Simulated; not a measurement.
# Vibrational modes of ZnCdS₂

ZnCdS₂ in the tetragonal space group P4̄m2. The arrows show how the atoms move in three of the vibrations at the zone centre; half a period later all arrows turn round. Modes computed with PBEsol by linear response, at the computed lattice constants.

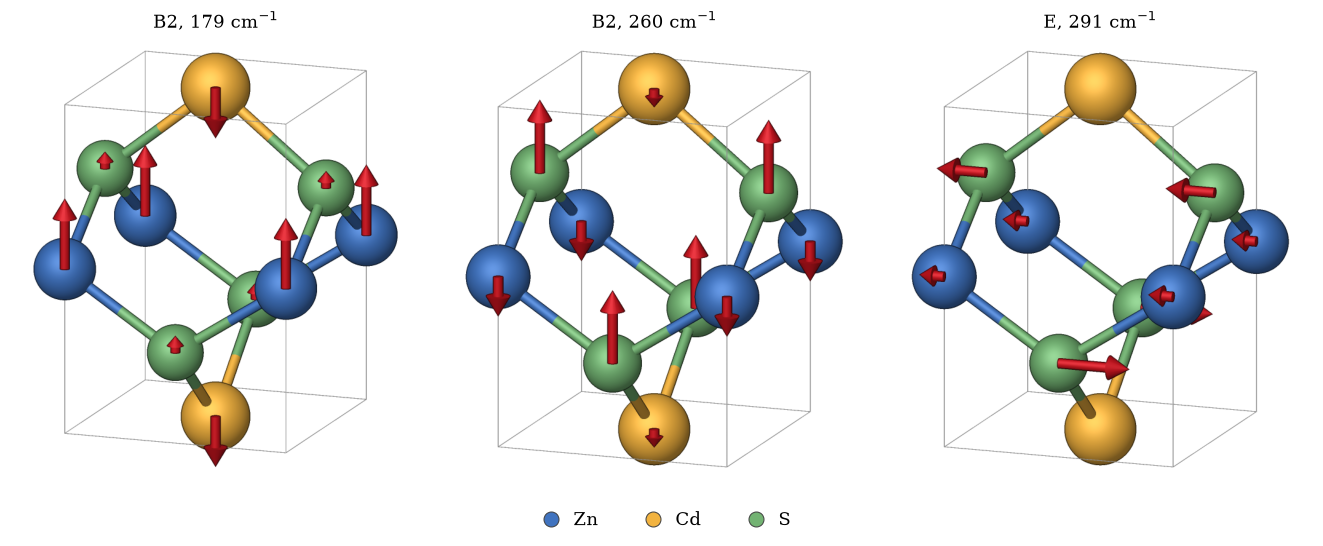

- The B2 mode at 179 cm⁻¹: Zn has 51 % of the kinetic energy.
- The B2 mode at 260 cm⁻¹: S has 71 % of the kinetic energy. It absorbs infrared light.
- The E mode at 291 cm⁻¹ is twofold, so the motion can also point elsewhere; in it S has 83 % of the kinetic energy. It absorbs infrared light.
- For polar vibrations these are the transverse frequencies; the longitudinal partner, which the crystal's own electric field lifts, lies higher.

The run says nothing on whether this crystal structure is the stable one.

Cost of the run (DFPT phonons, PBEsol, ZnCdS2, 4 atoms, k-mesh 8×8×6, cutoff 420 eV): 4.8 min of wall time on 2 threads of Arm Neoverse V2, shared host.
